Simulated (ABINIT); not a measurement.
# The band structure of CsH

CsH in the cubic space group Pm3̄m; a = 3.818 Å. The plot shows bands computed with LDA in ABINIT (a plane-wave cutoff of 844 eV). Dots are the computed points. Zero is the top of the valence band.

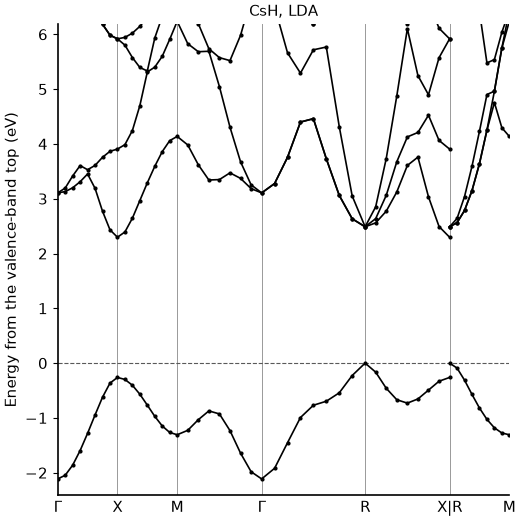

On the lines shown, the highest filled state is at R, the lowest empty one at X. That makes an indirect gap of 2.30 eV. Vertical transitions start at 2.49 eV, at R. The uppermost valence band stands alone and spans 2.1 eV. Gaps from LDA tend to fall short of measured ones, often by a third or more. Spin–orbit coupling isn't included. Whether CsH takes this structure at room conditions isn't tested here.

Measured cost of this study's runs, whether or not they are used above (ABINIT, LDA, CsH, 2 atoms, cutoff 31 Ha), all on 1 thread of Arm Neoverse V1, shared host:

| run | k-mesh | wall time |
| --- | --- | --- |
| SCF | 6×6×6 | 17 s |
| bands | – | 37 s |

Each time is that of one step. Some steps read the files of earlier runs, which need not all be listed here.
